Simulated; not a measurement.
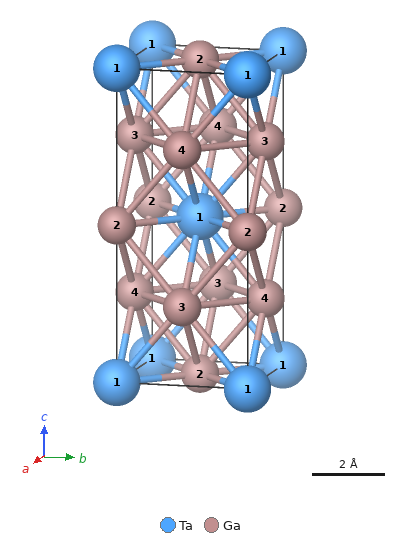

*The input geometry (ball-and-stick view of the cell 2 times as large as that of the calculation, set on its symmetry axes, seen slightly off an axis; atoms are numbered from 1 in the order of the input). An atom can appear more than once, as a periodic image.*

TaGa$_{3}$: single-point calculation

- system: TaGa$_{3}$ (I4/mmm, 4 atoms in the cell)
- method: DFT r2SCAN, scalar-relativistic, plane waves, PAW, no spin polarisation

The structure derives from an entry of the Crystallography Open Database. Figures and captions count atoms from 1; the log counts them from 0 in places.

**Output**
```
Engine: dft, aarch64-unknown-linux-gnu
Pseudopotentials: kind: paw
Pseudopotential: Ta, paw, valence charge 13, recommended cutoff 500 eV (meta_gga), Ta.paw
Pseudopotential: Ga, paw, valence charge 13, recommended cutoff 500 eV (meta_gga), Ga.paw
Functional definition: r2SCAN
  parameter k0 = 0.174
  parameter k1 = 0.065
  parameter a1 = 4.9479
  exchange = r2scan_x(k0 = k0, k1 = k1, a1 = a1)
  correlation = r2scan_c
Crystal: 4 atoms, lattice volume = 64.208 Å³
Basis set: ecut = 500 eV, 1653 PW (Γ), exchange–correlation on 160×160×160 points (64 copies of the dense FFT grid, shifted against one another)
Bands: 32, of which v1, the nominal top of the filled ones, is band 26 counted from 1 (25 counted from 0)
Symmetry: 16 space group operations
Space group: I4/mmm (ITA 139), of the structure as read, at distance tolerance 4.0e-5 Å
k-points: 30 of 216
Non-local potential: Ta, projectors of the file, l = 0: 3, l = 1: 2, l = 2: 2, l = 3: 1
Non-local potential: Ga, projectors of the file, l = 0: 2, l = 1: 2, l = 2: 3, l = 3: 1
PAW form: soft (Blöchl's): semilocal exchange-correlation on the pseudo side does not see the compensation charge
PAW frozen core: Ta, regenerated for the run's functional (the file was generated under x = pbe(κ = 0.804, μ = 0.2195149727645171), c = pbe(β = 0.06672455060314922))
PAW frozen core: Ga, regenerated for the run's functional (the file was generated under x = pbe(κ = 0.804, μ = 0.2195149727645171), c = pbe(β = 0.06672455060314922))
PAW one-centre angular grid: Ta, 590 points (default); XC on 160 Gauss nodes
PAW one-centre angular grid: Ga, 590 points (default); XC on 160 Gauss nodes
Initial density: superposition of atomic densities (neutral atoms: chi_scale 0, normalization atom), corrected by the library's trained network
Initial wavefunctions: pseudopotential atomic-orbital guess
Functional: x = r2scan, c = r2scan; τ floored in thin density (d = 2e-4 eV/Å³)
SCF iter   1: F=—  HF=-21315.842385 eV  |F-HF|=—  |Δ(HF+E_count)|=         —  Δρ=1.18e-2  dr2=3.16e-2  dr2_τ=1.87e-2  ethr=1.77e-3  ⟨swp⟩=5.2  Hψ=4198  notcnv=0
preconditioner: auto → Kerker (q_TF=auto, 2.634 Å⁻¹)  [metal: Δε(μ)=0.037 eV  Ē_g=15.293 eV  σ=0.100 eV  W_gap=0.20  n_scr=14 (ndim 8)  ℏωp=30.7 eV  f_vac=0.000  D(μ)=1.24/eV (n_scr^D=10)]
SCF iter   2: F=—  HF=-21315.886556 eV  |F-HF|=—  |Δ(HF+E_count)|=   4.42e-2  Δρ=4.43e-3  dr2=4.74e-3  dr2_τ=2.76e-4  ethr=6.07e-5  ⟨swp⟩=2.0  Hψ=1998  notcnv=0  defer=42
SCF iter   3: F=—  HF=-21315.887369 eV  |F-HF|=—  |Δ(HF+E_count)|=   8.13e-4  Δρ=2.92e-3  dr2=1.93e-3  dr2_τ=6.88e-5  ethr=9.12e-6  ⟨swp⟩=2.0  Hψ=1562  notcnv=0  defer=42
SCF iter   4: F=—  HF=-21315.887850 eV  |F-HF|=—  |Δ(HF+E_count)|=   4.81e-4  Δρ=3.83e-4  dr2=6.57e-5  dr2_τ=1.41e-5  ethr=3.71e-6  ⟨swp⟩=2.0  Hψ=1121  notcnv=0  defer=42
SCF iter   5: F=—  HF=-21315.887955 eV  |F-HF|=—  |Δ(HF+E_count)|=   1.04e-4  Δρ=1.62e-4  dr2=1.40e-5  dr2_τ=9.52e-7  ethr=1.26e-7  ⟨swp⟩=2.0  Hψ=1569  notcnv=0  defer=42
SCF iter   6: F=—  HF=-21315.887973 eV  |F-HF|=—  |Δ(HF+E_count)|=   1.84e-5  Δρ=6.96e-5  dr2=2.58e-6  dr2_τ=2.42e-8  ethr=2.68e-8  ⟨swp⟩=2.0  Hψ=1583  notcnv=0  defer=42
SCF iter   7: F=—  HF=-21315.887972 eV  |F-HF|=—  |Δ(HF+E_count)|=   7.71e-7  Δρ=2.86e-5  dr2=6.28e-7  dr2_τ=1.36e-8  ethr=4.97e-9  ⟨swp⟩=2.0  Hψ=1573  notcnv=0  defer=42
SCF iter   8: F=-21315.887973 eV  HF=-21315.887973 eV  |F-HF|=3.15e-8  |Δ(HF+E_count)|=   6.93e-7  Δρ=1.06e-5  dr2=5.14e-8  dr2_τ=2.98e-9  ethr=1.92e-10  ⟨swp⟩=7.1  Hψ=4800  notcnv=0
SCF 1 converged in 8 iterations: F = -21315.887973 eV  dr2 = 5.14e-8
  greatest PAW one-centre occupation: 0.998 electrons in one spin orbital (limit 2), on the Ta atom at site 0 (counted from 0), in its partial waves of l = 0
SCF converged after 8 iterations
Free energy (F): -21315.887973 eV
Harris-Foulkes:  -21315.887973 eV  (|F-HF|=3.15e-8)
Internal energy: -21315.881810 eV  (E = F + TS)
E sigma→0 (E₀):  -21315.884891 eV
Entropy (-TS):   -0.006163 eV (-1.541 meV/atom)
Fermi energy:    14.824516 eV
--- Per-component energies (eV) ---
  E_band       = -131.834997
  E_kinetic    = 714.886030
  E_local      = -5489.775177  (includes V_loc(G=0)·N_el)
  E_nonlocal   = 1292.262961
  E_hartree    = 2561.456949
  E_xc         = -393.431167
  E_vxc        = -404.041265  (∫ρ·V_xc dr)
  E_paw        = -14431.023225  (= ΣΔE_a)
  E_vpaw       = -1389.205402  (= ΣTr[D̂ρ^β])
  E_aug_tail   = -0.000032  (compensation charges beyond the density's cutoff)
  E_vtau       = 21.122221  (kinetic-family band-sum trace: ∫τ·v_τ [+ j·A + Jᵃ·Aᵃ] dr)
  E_ewald      = -5567.542659
  E_core_change = -2.715490  (= ΣΔE_core)
  E_smearing   = -0.006163  (= −TS)
  E_closure    = 0.000000  (closes the sum)
  Σ components = -21315.887973   (vs F -21315.887973, Δ=0.00e0)
--- Forces (eV/Å), atoms counted from 1 ---
  atom   1  Ta    -0.00000000     0.00000000     0.00000000
  atom   2  Ga     0.00000000    -0.00000000     0.00000000
  atom   3  Ga     0.00000000     0.00000000     0.00000000
  atom   4  Ga     0.00000000     0.00000000     0.00000000
  max |Σ_I F_I| component: 1.90e-29 eV/Å
--- Stress (GPa, compression-positive) ---
       -1.649372       0.000000       0.000000
        0.000000      -1.649372      -0.000000
        0.000000       0.000000      -7.762936
  P = ⅓ Tr σ = -3.6872 GPa (-36.872 kbar)
--- Band table (eV; the first three rows and the last of 30) ---
  k-point 0: bands = ["-55.4476", "-21.3798", "-21.3798", "-21.2414", "-1.4077", "-1.2816", "-1.2673", "-1.1484", "-1.1484", "-1.1267", "-1.1180", "-1.0971", "-1.0971", "-1.0840", "-0.8609", "-0.8593", "-0.8593", "-0.8061", "-0.6462", "1.9886", "9.1029", "10.6207", "12.0407", "12.2993", "12.2993", "14.6641", "15.3414", "16.2021", "16.2021", "18.3207", "18.5181", "19.0511"]
  k-point 1: bands = ["-55.4470", "-21.3956", "-21.3924", "-21.2391", "-1.3455", "-1.2317", "-1.2085", "-1.1626", "-1.1403", "-1.1376", "-1.1036", "-1.0858", "-1.0466", "-1.0254", "-0.9233", "-0.9016", "-0.8622", "-0.8476", "-0.7320", "2.6735", "9.6087", "10.2850", "10.3957", "11.5663", "12.4664", "12.5126", "16.9579", "17.0522", "17.0558", "17.0999", "17.9185", "19.7751"]
  k-point 2: bands = ["-55.4458", "-21.4213", "-21.4174", "-21.2344", "-1.2816", "-1.2324", "-1.1983", "-1.1698", "-1.1263", "-1.1059", "-1.0739", "-1.0603", "-1.0541", "-1.0140", "-0.9407", "-0.9312", "-0.9006", "-0.8713", "-0.7726", "4.5982", "8.7978", "9.0949", "9.9633", "11.0688", "11.8335", "12.2939", "14.7563", "17.1663", "17.3450", "17.9270", "17.9492", "18.4651"]
  k-point 29: bands = ["-55.4475", "-21.3799", "-21.3799", "-21.2456", "-1.3880", "-1.3543", "-1.3024", "-1.3024", "-1.1991", "-1.1708", "-1.1454", "-1.1035", "-0.9114", "-0.9114", "-0.8890", "-0.8890", "-0.8072", "-0.7960", "-0.6462", "3.9158", "4.4632", "11.3172", "12.8980", "12.8980", "13.3237", "14.9893", "14.9893", "15.3760", "18.1574", "19.0326", "19.4954", "19.6038"]
```

The run was set up as follows.

**The input**
```yaml
crystal:
  lattice:
    - [-1.895, 1.895, 4.47]
    - [1.895, -1.895, 4.47]
    - [1.895, 1.895, -4.47]
  atoms:
    - { symbol: Ta, position: [0.0, 0.0, 0.0] }
    - { symbol: Ga, position: [0.5, 0.5, 0.0] }
    - { symbol: Ga, position: [0.75, 0.25, 0.5] }
    - { symbol: Ga, position: [0.25, 0.75, 0.5] }
basis:
  ecutwfc: 500
kpoints:
  mp_grid: { grid: [6, 6, 6] }
hamiltonian:
  xc: r2scan
scf:
  occupations: { method: gaussian, width: 0.1 }
output:
  forces: true
  stress: true
  eigenvalues: true
```

Launch command:
```bash
dft run input.yaml --threads 1 --pin off --max-ram 2560MiB --backend cpu --events-out ev --progress --plain --runs-dir out
```

**Key numbers**

- outcome: converged
- space group (tolerance 0.01 Å): I4/mmm (139)
- electrons treated: 52
- free energy: −21315.8880 eV
- Fermi energy: 14.825 eV
- gap on the k-point mesh: none (metallic)
- pressure: −3.69 GPa
- largest force (length of the vector): under 0.001 eV/Å
- hardware: 1 thread of Arm Neoverse V2, 24 GiB of memory available, shared host
- wall time: 11 s
- peak memory: 0.66 GiB

**Notes**

Spin–orbit coupling is left out, which matters for Ta.
